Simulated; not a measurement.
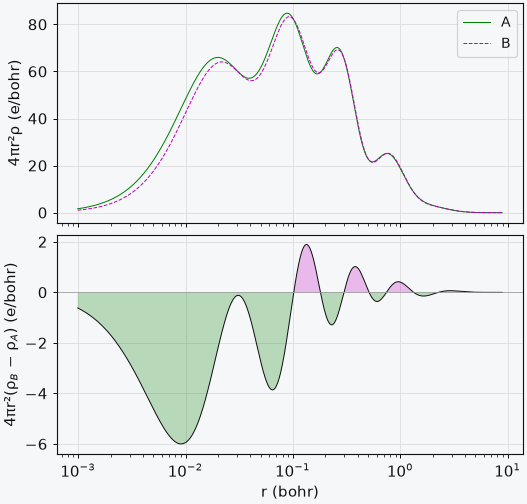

The Sb⁺ ion in [Kr] 4d10 5s2 5p2 was computed at two levels of relativity: the non-relativistic run; the scalar-relativistic run. Computed with the in-house radial solver. Models: non-relativistic Kohn-Sham, PBE, spin-unpolarised, spherical densities, point nucleus and scalar-relativistic Kohn-Sham, PBE, spin-unpolarised, spherical densities, point nucleus.

The plot shows both radial densities and the radial density of run B less that of run A; on the logarithmic r axis, areas aren't charges.

### Which run is A and which is B? Where does the charge move?

A is the scalar-relativistic run; B is the non-relativistic run. B holds 0.48 electrons more than A where the difference is positive (most at r = 0.13 bohr) and 0.48 electrons fewer where it is negative (most at r = 0.0091 bohr), with no net change. Relativity draws the inner s and p1/2 density in, so the more relativistic run gains charge close to the nucleus.

Time and hardware: of two timed runs behind this, the shorter took 0.11 s of wall time and the longer 0.13 s, on one thread (processor not recorded).
